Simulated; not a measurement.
# Band structure of CsSnBr₃, by element

CsSnBr₃ in the cubic space group Pm3̄m, a = 5.839 Å. Computed with PBEsol and spin–orbit coupling (a plane-wave cutoff of 420 eV and 4 × 4 × 4 k-points). The size of the dots shows how much of each state lies on each element, as shares of the weight projected on atoms.

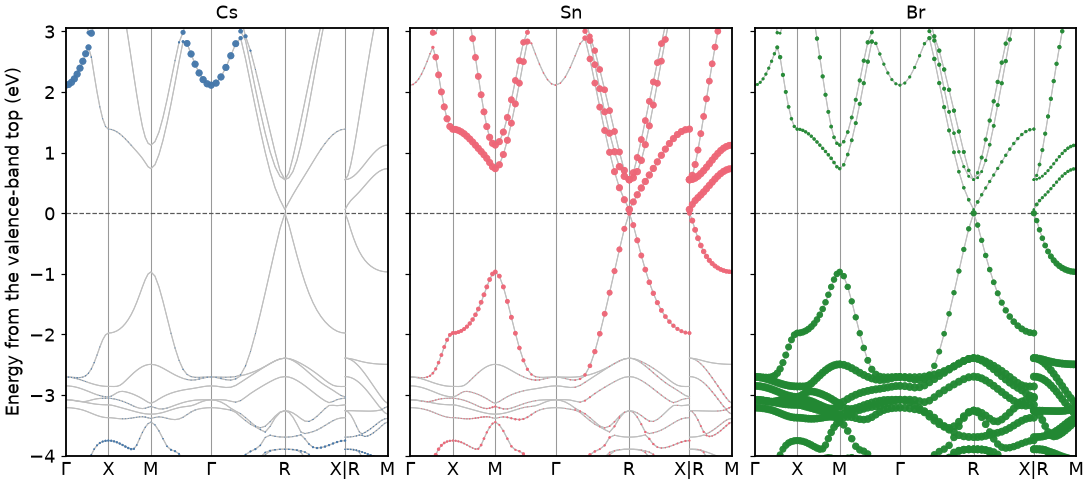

At the valence-band top, at R, 61 % of the weight lies on Br and 39 % on Sn. At the conduction-band bottom, at R, 90 % of the weight lies on Sn and 10 % on Br. Both band edges lie at R on this path. The smallest gap on the path, 0.06 eV, is a vertical one to within 0.01 eV.

The run (SCF, bands and DOS, PBEsol, spin-orbit, CsSnBr3, 5 atoms, k-mesh 4×4×4, cutoff 420 eV, dense mesh 8×8×8) took 65 s on 4 threads of Intel Xeon Platinum 8581C at 2.30GHz (Emerald Rapids), shared host.
